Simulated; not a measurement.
# Zr2Al3N: from a guess to a relaxed structure

Aim: relax a trial structure of Zr2Al3N and see where it ends.

Program: an electronic-structure code. Level of theory: DFT PBE, scalar-relativistic, plane waves, PAW. These are calculated values, not measurements.

## (1) The starting structure

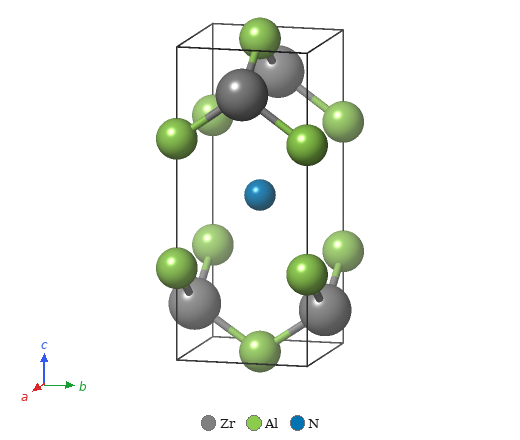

The starting structure, seen slightly off an axis (zirconium grey, aluminium green, nitrogen blue). Atoms on the faces are drawn again on the opposite ones.

Structure file:

```
CELL_PARAMETERS angstrom
3.47045 0.00000 0.00000
0.00000 3.47045 0.00000
0.00000 0.00000 8.16819
ATOMIC_POSITIONS crystal
Zr 0.50000 0.00000 0.14331
Zr 0.00000 0.50000 0.85669
Al 0.00000 0.00000 0.29334
Al 0.00000 0.00000 0.70666
Al 0.50000 0.50000 0.00000
N 0.50000 0.50000 0.50000
```

The cell is invented: species swapped into a database cell of CsLi2I3 (P-4m2, No. 115), with N on the Cs sites, Zr on the Li sites and Al on the I sites. Lengths come from tabulated atomic sizes and are only a guess.

## (2) Probe: one point on a coarse mesh

input.yaml

```yaml
crystal:
  lattice:
    - [3.47044502, 0.0, 0.0]
    - [0.0, 3.47044502, 0.0]
    - [0.0, 0.0, 8.16819066]
  atoms:
    - { symbol: Zr, position: [0.5, 0.0, 0.14330605] }
    - { symbol: Zr, position: [0.0, 0.5, 0.85669395] }
    - { symbol: Al, position: [0.0, 0.0, 0.29333845] }
    - { symbol: Al, position: [0.0, 0.0, 0.70666155] }
    - { symbol: Al, position: [0.5, 0.5, 0.0] }
    - { symbol: "N", position: [0.5, 0.5, 0.5] }
basis:
  ecutwfc: 420
kpoints:
  mp_grid: { grid: [6, 6, 2] }
hamiltonian:
  xc: pbe
scf:
  occupations: { method: gaussian, width: 0.1 }
  lower_state_search: "off"
output:
  forces: true
  stress: true
  eigenvalues: true
```

On the command line:

```
$ dft run input.yaml --threads 1 --pin off --max-ram 2560MiB --backend cpu --events-out ev --progress --plain --runs-dir out
```

The program printed (excerpt; [...] marks lines left out):

```text
Warning: RAYON_NUM_THREADS=1 ignored (pool sized by the plan → 1); use --threads N
[...]
Pseudopotentials: kind: paw
Pseudopotential: Zr, paw, valence charge 12, recommended cutoff 420 eV (normal), Zr.paw
Pseudopotential: Al, paw, valence charge 3, recommended cutoff 420 eV (normal), Al.paw
Pseudopotential: N, paw, valence charge 5, recommended cutoff 420 eV (normal), N.paw
Functional definition: PBE
[...]
Crystal: 6 atoms, lattice volume = 98.378 Å³
Basis set: ecut = 420 eV, 1895 PW (Γ), exchange–correlation on 48×48×120 points (8 copies of the dense FFT grid, shifted against one another)
Bands: 25, of which v1, the nominal top of the filled ones, is band 19 counted from 1 (18 counted from 0)
Symmetry: 8 space group operations
[...]
Free energy (F): -10340.847459 eV
[...]
E sigma→0 (E₀):  -10340.836158 eV
Entropy (-TS):   -0.022601 eV (-3.767 meV/atom)
Fermi energy:    10.026916 eV
[...]
--- Forces (eV/Å), atoms counted from 1 ---
  atom   1  Zr    -0.00000000     0.00000000    -0.78479264
  atom   2  Zr     0.00000000     0.00000000     0.78479264
  atom   3  Al     0.00000000     0.00000000    10.86584613
  atom   4  Al     0.00000000     0.00000000   -10.86584613
  atom   5  Al     0.00000000     0.00000000     0.00000000
  atom   6  N      0.00000000     0.00000000     0.00000000
[...]
--- Stress (GPa, compression-positive) ---
       65.528272       0.000000      -0.000000
        0.000000      65.528272       0.000000
       -0.000000       0.000000      50.548466
  P = ⅓ Tr σ = 60.5350 GPa (605.350 kbar)
--- Band table (eV; the first three rows and the last of 20) ---
[... band rows left out ...]
[...]
```

It took 4.1 s on 1 thread of Arm Neoverse V2, shared host; peak memory 0.32 GiB.

The probe gives pressure 60.5 GPa, largest force 10.87 eV/Å, gap on this mesh none (metal). A guess like this is first relaxed loosely on the coarse mesh.

[end of part 1 of 4]
